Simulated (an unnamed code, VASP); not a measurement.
## V4GaS8 in two plane-wave programs

One calculation is typed for both programs; each brings its own data sets and cutoff. How far apart do they land? The cell is taken from a series of runs on this material, whose earlier steps may have relaxed or scaled it; both programs get it as it stands.

Program: the unnamed code. Level of theory: plane waves, with VASP 6.6.1 beside it; single point at PBE. Results are calculated unless marked as measured.

## (1) The starting structure

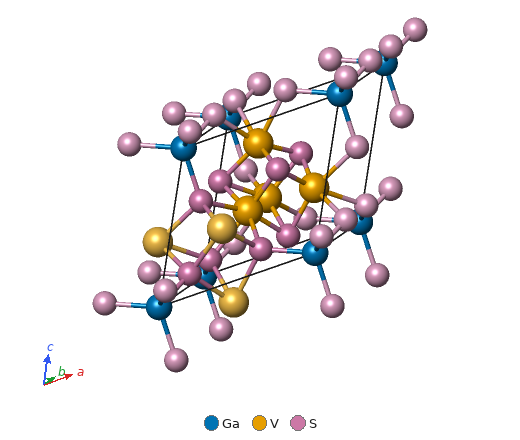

The cell as given, slightly off an axis (gallium blue, vanadium orange, sulfur pink). Some periodic images of atoms are drawn too.

As a file:

```cif
data_structure
_symmetry_space_group_name_H-M 'P 1'
_symmetry_Int_Tables_number 1
_cell_length_a 6.8314
_cell_length_b 6.8314
_cell_length_c 6.8314
_cell_angle_alpha 60.000
_cell_angle_beta 60.000
_cell_angle_gamma 60.000
_cell_volume 225.43
loop_
_atom_site_label
_atom_site_type_symbol
_atom_site_fract_x
_atom_site_fract_y
_atom_site_fract_z
_atom_site_occupancy
Ga1 Ga 0.00000 0.00000 0.00000 1
V2 V 0.81800 0.39400 0.39400 1
V3 V 0.39400 0.39400 0.39400 1
V4 V 0.39400 0.39400 0.81800 1
V5 V 0.39400 0.81800 0.39400 1
S6 S 0.59260 0.13580 0.13580 1
S7 S 0.13580 0.13580 0.13580 1
S8 S 0.13580 0.13580 0.59260 1
S9 S 0.13580 0.59260 0.13580 1
S10 S 0.11210 0.62930 0.62930 1
S11 S 0.62930 0.62930 0.62930 1
S12 S 0.62930 0.62930 0.11210 1
S13 S 0.62930 0.11210 0.62930 1
```

## (2) the unnamed code: single point, PBE

The unnamed code runs on its default PAW (the set named soft_2) files.

A single point gives forces, pressure and levels at one fixed geometry, so differences don't come from the geometry; what else differs is listed under the comparison.

The input, input.yaml:

```yaml
crystal:
  lattice:
    - [0.0, 4.8305, 4.8305]
    - [4.8305, 0.0, 4.8305]
    - [4.8305, 4.8305, 0.0]
  atoms:
    - { symbol: Ga, position: [0.0, 0.0, 0.0] }
    - { symbol: V, position: [0.818, 0.394, 0.394], spin: 2.0 }
    - { symbol: V, position: [0.394, 0.394, 0.394], spin: -2.0 }
    - { symbol: V, position: [0.394, 0.394, 0.818], spin: 2.0 }
    - { symbol: V, position: [0.394, 0.818, 0.394], spin: -2.0 }
    - { symbol: S, position: [0.5926, 0.1358, 0.1358] }
    - { symbol: S, position: [0.1358, 0.1358, 0.1358] }
    - { symbol: S, position: [0.1358, 0.1358, 0.5926] }
    - { symbol: S, position: [0.1358, 0.5926, 0.1358] }
    - { symbol: S, position: [0.1121, 0.6293, 0.6293] }
    - { symbol: S, position: [0.6293, 0.6293, 0.6293] }
    - { symbol: S, position: [0.6293, 0.6293, 0.1121] }
    - { symbol: S, position: [0.6293, 0.1121, 0.6293] }
hamiltonian:
  xc: pbe
  pseudopotentials: { kind: paw }
magnetization:
  spin_polarized: true
kpoints:
  mp_grid: { grid: [4, 4, 4] }
  band_path:
    path:
      - [0.0, 0.0, 0.0]
      - [0.14286, 0.0, 0.14286]
      - [0.35714, 0.0, 0.35714]
      - [0.5, 0.0, 0.5]
      - [0.5, 0.07143, 0.57143]
      - [0.5, 0.17857, 0.67857]
      - [0.5, 0.25, 0.75]
      - [0.44643, 0.30357, 0.75]
      - [0.41071, 0.33929, 0.75]
      - [0.375, 0.375, 0.75]
      - [0.21429, 0.21429, 0.42857]
      - [0.10714, 0.10714, 0.21429]
      - [0.0, 0.0, 0.0]
      - [0.21429, 0.21429, 0.21429]
      - [0.42857, 0.42857, 0.42857]
      - [0.5, 0.5, 0.5]
      - [0.55357, 0.39286, 0.55357]
      - [0.60714, 0.28571, 0.60714]
      - [0.60714, 0.25, 0.64286]
      - [0.57143, 0.25, 0.67857]
      - [0.51786, 0.25, 0.73214]
      - [0.5, 0.28571, 0.71429]
      - [0.5, 0.35714, 0.64286]
      - [0.5, 0.46429, 0.53571]
      - [0.48214, 0.48214, 0.53571]
      - [0.42857, 0.42857, 0.64286]
      - [0.39286, 0.39286, 0.71429]
      - [0.60714, 0.21429, 0.60714]
      - [0.55357, 0.10714, 0.55357]
      - [0.5, 0.0, 0.5]
    npoints: 1
scf:
  occupations: { method: gaussian, width: 0.03 }
  n_extra_bands: 18
output:
  forces: true
  stress: true
  eigenvalues: true
```

The run is started by

```console
$ dft run input.yaml --threads 4 --pin off --max-ram 9216MiB --backend cpu --events-out ev --progress --plain --runs-dir out
```

Numbers of over 12 decimals in the logs are rounded to 6 here.

Output:

```text
scf.n_extra_bands = 18 over 57 filled bands (N_el = 113.0): the run solves 75 bands
Engine: dft, aarch64-unknown-linux-gnu
Pseudopotentials: kind: paw
Pseudopotential: Ga, paw, valence charge 13, recommended cutoff 420 eV (normal), Ga.paw
Pseudopotential: V, paw, valence charge 13, recommended cutoff 420 eV (normal), V.paw
Pseudopotential: S, paw, valence charge 6, recommended cutoff 420 eV (normal), S.paw
Functional definition: PBE
  parameter kappa = 0.804
  parameter beta = 0.066725
  exchange = pbe_x(kappa = kappa, mu = beta*pi^2/3)
  correlation = pbe_c(beta = beta)
Crystal: 13 atoms, lattice volume = 225.427 Å³
Basis set: ecut = 420 eV, 4477 PW (Γ), exchange–correlation on 96×96×96 points (8 copies of the dense FFT grid, shifted against one another)
Bands: 75, of which v1, the nominal top of the filled ones, is band 57 counted from 1 (56 counted from 0)
Symmetry: 4 space group operations
Space group: Imm2 (ITA 44), of the structure as read, at distance tolerance 6.1e-5 Å
Magnetic group: BNS 119.318 (UNI 978), of the structure as read, at distance tolerance 6.1e-5 Å
k-points: 18 of 64 (time reversal used)
Non-local potential: Ga, projectors of the file, l = 0: 2, l = 1: 2, l = 2: 3, l = 3: 1
Non-local potential: V, projectors of the file, l = 0: 3, l = 1: 2, l = 2: 3, l = 3: 1
Non-local potential: S, projectors of the file, l = 0: 2, l = 1: 2, l = 2: 2
PAW form: soft (Blöchl's): semilocal exchange-correlation on the pseudo side does not see the compensation charge
PAW one-centre angular grid: Ga, 590 points (default); XC on 64 Gauss nodes
PAW one-centre angular grid: V, 590 points (default); XC on 64 Gauss nodes
PAW one-centre angular grid: S, 110 points (default); XC on 64 Gauss nodes
Initial density: superposition of atomic densities (chi_scale 0.1, normalization cell, long waves kept (reshape's long-wave potential 0.02 eV rms))
Starting moments: Σ|m| = 8 μB on 4 of 13 sites
Starting magnetic order: altermagnet, d-wave, planar spin-momentum locking; spin-degenerate planes through Γ normal to [1 -1 -1], [1 1 -1] of the run's lattice
Initial wavefunctions: pseudopotential atomic-orbital guess
Functional: x = pbe(κ = 0.804, μ = 0.219515), c = pbe(β = 0.066725)
SCF iter   1: F=—  HF=-22665.531851 eV  |F-HF|=—  |Δ(HF+E_count)|=         —  Δρ=5.62e-2 (↑5.62e-2 ↓5.62e-2)  dr2=1.10e1  dr2_m=5.15e0  M=-0.001 μB ∫|m|=2.728 μB  β_m=0.30  ethr=3.10e-3  ⟨swp⟩=6.0  Hψ=10053  notcnv=0  defer=70
Mixer restart at iter 1: flushing history
preconditioner: auto → Kerker (q_TF=auto, 2.432 Å⁻¹)  [metal: Δε(μ)=0.034 eV  Ē_g=8.881 eV  σ=0.030 eV  W_gap=0.49  n_scr=58 (ndim 8)  ℏωp=22.3 eV  f_vac=0.000  D(μ)=5.52/eV (n_scr^D=26)]
spin=Collinear: Kerker preconditioning applied to the charge; magnetization (m = ρ↑ − ρ↓) channel mixes plain (no charge-response kernel on spin).
SCF iter   2: F=—  HF=-22662.591046 eV  |F-HF|=—  |Δ(HF+E_count)|=    2.94e0  Δρ=3.61e-2 (↑3.61e-2 ↓3.61e-2)  dr2=7.56e0  dr2_m=2.10e0  M=-0.000 μB ∫|m|=3.053 μB  β_m=0.56  ethr=3.10e-3  ⟨swp⟩=3.0  Hψ=4512  notcnv=0  defer=458
preconditioner: auto → Resta (q_TF=auto, 2.432 Å⁻¹)  ε∞=7.5  [insulator: Δε(μ)=0.043 eV  Ē_g=8.732 eV  σ=0.030 eV  W_gap=0.52  n_scr=58 (ndim 8)  ℏωp=22.3 eV  f_vac=0.000  D(μ)=6.38/eV (n_scr^D=58)  ε∞_Penn≈7.5]
spin=Collinear: Resta preconditioning applied to the charge; magnetization (m = ρ↑ − ρ↓) channel mixes plain (no charge-response kernel on spin).
SCF iter   3: F=—  HF=-22661.524471 eV  |F-HF|=—  |Δ(HF+E_count)|=    1.07e0  Δρ=1.02e-2 (↑1.02e-2 ↓1.02e-2)  dr2=1.24e0  dr2_m=1.20e-1  M=0.000 μB ∫|m|=3.077 μB  β_m=0.64  ethr=3.10e-3  ⟨swp⟩=2.8  Hψ=3946  notcnv=0  defer=458
SCF iter   4: F=—  HF=-22661.103021 eV  |F-HF|=—  |Δ(HF+E_count)|=   4.21e-1  Δρ=2.82e-3 (↑2.82e-3 ↓2.82e-3)  dr2=8.32e-2  dr2_m=3.25e-3  M=0.000 μB ∫|m|=3.096 μB  β_m=0.80  ethr=1.10e-3  ⟨swp⟩=2.7  Hψ=4284  notcnv=0  defer=408
SCF iter   5: F=—  HF=-22661.158949 eV  |F-HF|=—  |Δ(HF+E_count)|=   5.59e-2  Δρ=1.55e-3 (↑1.55e-3 ↓1.55e-3)  dr2=2.54e-2  dr2_m=1.59e-4  M=0.000 μB ∫|m|=3.061 μB  β_m=0.85  ethr=7.36e-5  ⟨swp⟩=2.0  Hψ=4416  notcnv=0  defer=408
SCF iter   6: F=—  HF=-22661.165994 eV  |F-HF|=—  |Δ(HF+E_count)|=   7.04e-3  Δρ=5.95e-4 (↑5.95e-4 ↓5.95e-4)  dr2=2.94e-3  dr2_m=2.85e-5  M=0.000 μB ∫|m|=3.077 μB  β_m=0.75  ethr=2.25e-5  ⟨swp⟩=2.0  Hψ=4416  notcnv=0  defer=408
SCF iter   7: F=—  HF=-22661.164817 eV  |F-HF|=—  |Δ(HF+E_count)|=   1.18e-3  Δρ=4.60e-4 (↑4.60e-4 ↓4.59e-4)  dr2=2.30e-3  dr2_m=2.70e-5  M=0.000 μB ∫|m|=3.086 μB  β_m=0.82  ethr=2.60e-6  ⟨swp⟩=2.0  Hψ=4766  notcnv=0  defer=408
SCF iter   8: F=—  HF=-22661.165687 eV  |F-HF|=—  |Δ(HF+E_count)|=   8.70e-4  Δρ=1.07e-4 (↑1.07e-4 ↓1.06e-4)  dr2=1.17e-4  dr2_m=4.39e-6  M=0.000 μB ∫|m|=3.080 μB  β_m=0.91  ethr=2.04e-6  ⟨swp⟩=2.0  Hψ=4300  notcnv=0  defer=408
[...]
SCF iter   7: F=—  HF=-22661.182442 eV  |F-HF|=—  |Δ(HF+E_count)|=   2.32e-7  Δρ=6.10e-6 (↑5.77e-6 ↓6.10e-6)  dr2=4.88e-7  dr2_m=8.48e-9  M=0.961 μB ∫|m|=3.272 μB  ethr=3.80e-9  ⟨swp⟩=1.0  Hψ=11555  notcnv=0
SCF iter   8: F=—  HF=-22661.182442 eV  |F-HF|=—  |Δ(HF+E_count)|=   1.46e-8  Δρ=2.78e-6 (↑2.07e-6 ↓2.78e-6)  dr2=6.34e-8  dr2_m=2.63e-9  M=0.961 μB ∫|m|=3.272 μB  ethr=8.85e-11  ⟨swp⟩=1.0  Hψ=11088  notcnv=0
SCF iter   9: F=—  HF=-22661.182442 eV  |F-HF|=—  |Δ(HF+E_count)|=   2.15e-8  Δρ=2.01e-6 (↑1.15e-6 ↓2.01e-6)  dr2=4.18e-8  dr2_m=7.71e-10  M=0.961 μB ∫|m|=3.272 μB  ethr=6.61e-11  ⟨swp⟩=1.0  Hψ=14714  notcnv=0
SCF iter  10: F=-22661.182442 eV  HF=-22661.182442 eV  |F-HF|=1.92e-9  |Δ(HF+E_count)|=  3.24e-10  Δρ=6.25e-7 (↑6.25e-7 ↓3.30e-7)  dr2=2.23e-9  dr2_m=2.28e-10  M=0.961 μB ∫|m|=3.272 μB  ethr=4.07e-11  ⟨swp⟩=1.0  Hψ=11088  notcnv=0
SCF iter  11: F=-22661.182442 eV  HF=-22661.182442 eV  |F-HF|=1.93e-9  |Δ(HF+E_count)|=  7.28e-12  Δρ=6.26e-7 (↑6.26e-7 ↓3.31e-7)  dr2=2.24e-9  dr2_m=2.29e-10  M=0.961 μB ∫|m|=3.272 μB  ethr=1.97e-12  ⟨swp⟩=1.0  Hψ=14657  notcnv=0
SCF 7 converged in 11 iterations: F = -22661.182442 eV  dr2 = 2.24e-9
iter 1 solved again at ethr=1.99e-12 eV; its pass at ethr=3.10e-3 eV (dr2=2.25e-9 eV) is discarded
SCF iter   1: F=—  HF=-22661.182442 eV  |F-HF|=—  |Δ(HF+E_count)|=         —  Δρ=6.26e-7 (↑6.26e-7 ↓3.31e-7)  dr2=2.24e-9  dr2_m=2.30e-10  M=0.961 μB ∫|m|=3.272 μB  β_m=0.30  ethr=1.99e-12  ⟨swp⟩=3.4  Hψ=18395  notcnv=0  defer=7
preconditioner: auto → Resta (q_TF=auto, 2.432 Å⁻¹)  ε∞=7.5  [insulator: Δε(μ)=0.045 eV  Ē_g=8.751 eV  σ=0.030 eV  W_gap=0.72  n_scr=58 (ndim 8)  ℏωp=22.3 eV  f_vac=0.010  D(μ)=2.35/eV (n_scr^D=14)  ε∞_Penn≈7.5]
spin=Collinear: Resta preconditioning applied to the charge; magnetization (m = ρ↑ − ρ↓) channel mixes plain (no charge-response kernel on spin).
SCF iter   2: F=-22661.182442 eV  HF=-22661.182442 eV  |F-HF|=6.32e-9  |Δ(HF+E_count)|=  2.87e-10  Δρ=9.09e-7 (↑9.09e-7 ↓5.55e-7)  dr2=6.84e-9  dr2_m=2.65e-10  M=0.961 μB ∫|m|=3.272 μB  ethr=1.98e-12  ⟨swp⟩=5.4  Hψ=15703  notcnv=0
SCF 8 converged in 2 iterations: F = -22661.182442 eV  dr2 = 6.84e-9
WARN: the starting moments were not kept: 1 of 4 ended reversed and 3 kept their direction, counting a site from 0.1 of the cell's largest site moment. The largest reversed, site 4 (counted from 0, in the order of the report's site_moments_mub), started with -2.0 μB and closes at +3.3e-1 μB in its sphere. The starting moments cancel, and the net magnetisation is 9.7e-1 μB in size, over 0.1 of its absolute magnetisati [...]
NSCF: frozen V_eff on 30 k-points
SCF converged after 2 iterations
Stability not told: the SCF's own minimisation came to no verdict on its close; the lowest value that the minimisation read is 6.1e-2 (residual 1.3e-2): no lower mode is shown, and none is ruled out
Magnetization: 0.9606 μB (56.9803 up, 56.0197 down)
Absolute magnetization: 3.3046 μB (∫|ρ↑−ρ↓|, with the PAW one-centre terms)
Spin contamination: 0.8525 ħ² per cell (⟨S²⟩ above its minimum at these occupations)
Per-site moments (μB) at R_I (Å): [(0.00285774, 0.937360), (0.892471, 0.946859), (-0.696072, 0.946859), (0.335267, 0.946859), (0.334888, 0.946859), (-0.00627507, 0.937360), (-0.014858, 0.937360), (-0.00781061, 0.937360), (-0.00781483, 0.937360), (-0.018410, 0.946859), (-0.00615001, 0.946859), (-0.017903, 0.946859), (-0.017911, 0.946859)]
Free energy (F): -22661.182442 eV
Harris-Foulkes:  -22661.182442 eV  (|F-HF|=6.32e-9)
Internal energy: -22661.181383 eV  (E = F + TS)
E sigma→0 (E₀):  -22661.181912 eV
Entropy (-TS):   -0.001059 eV (-0.081 meV/atom)
Fermi energy:    9.343658 eV
--- Per-component energies (eV) ---
  E_band       = -921.484359
  E_kinetic    = 2318.008323
  E_local      = -9264.898227  (includes V_loc(G=0)·N_el)
  E_nonlocal   = 468.597517
  E_hartree    = 4110.014439
  E_xc         = -1369.576002
  E_vxc        = -1421.646914  (∫ρ·V_xc dr)
  E_paw        = -11242.318852  (= ΣΔE_a)
  E_vpaw       = -1241.574803  (= ΣTr[D̂ρ^β])
  E_aug_tail   = 0.000911  (compensation charges beyond the density's cutoff)
  E_ewald      = -7681.009491
  E_smearing   = -0.001059  (= −TS)
  E_closure    = -0.000000  (closes the sum)
  Σ components = -22661.182442   (vs F -22661.182442, Δ=0.00e0)
--- Forces (eV/Å), atoms counted from 1 ---
  atom   1  Ga    -0.03270928    -0.01785170    -0.01787115
  atom   2  V     -0.12535882    -0.12749908    -0.12743424
  atom   3  V      0.30237286     0.35850774     0.35861730
  atom   4  V     -0.31338726    -0.46489016     0.21214155
  atom   5  V     -0.31360026     0.21240632    -0.46504969
  atom   6  S      0.18918584    -0.19479902    -0.19478864
  atom   7  S      0.18608126     0.20581316     0.20582295
  atom   8  S     -0.16902623    -0.18454376     0.16983986
  atom   9  S     -0.16902100     0.16983155    -0.18452949
  atom  10  S      0.03942631     0.12475623     0.12481593
  atom  11  S     -0.15382854    -0.16523848    -0.16527018
  atom  12  S      0.27983905     0.08001243     0.00352675
  atom  13  S      0.27999430     0.00352556     0.08019888
  max |Σ_I F_I| component: 3.18e-5 eV/Å
--- Stress (GPa, compression-positive) ---
        0.286489      -0.467834      -0.468436
       -0.467836       0.526570       0.013315
       -0.468434       0.013315       0.526190
  P = ⅓ Tr σ = 0.4464 GPa (4.464 kbar)
--- Band table (eV; the first three rows and the last of 72) ---
  k-point 0 ↑: bands = [... 53 lower, 8.4007, 8.4274, 8.4610, 9.2641, 9.3805, 9.4003, 10.3098, 10.4753, ... 14 higher]
  k-point 1 ↑: bands = [... 53 lower, 8.2249, 8.6128, 8.6550, 9.3188, 9.4298, 9.5368, 10.2668, 10.3968, ... 14 higher]
  k-point 2 ↑: bands = [... 53 lower, 8.3892, 8.7473, 8.7773, 9.3066, 9.4138, 9.5726, 10.2917, 10.3839, ... 14 higher]
  k-point 35 ↓: bands = [... 53 lower, 8.5268, 8.8902, 9.0302, 9.6366, 9.6985, 9.7645, 10.5255, 10.5311, ... 14 higher]
```

The job ended after 31 min (4 threads of Arm Neoverse N1, shared host; peak memory 3 GiB).

[end of part 1 of 2]

[Lines on the potential files, build, host, timing and source positions are cut from VASP's logs without a mark.]

[Logs are printed without paths, hosts, clocks, repeated set-up lines and the standing remarks that a program may print on its own settings, such as how far it seeks lower states.]

[Hosts, paths, dates, database ids (printed as entryN), source tags and the programs' standing remarks are cut or masked in the printed files.]
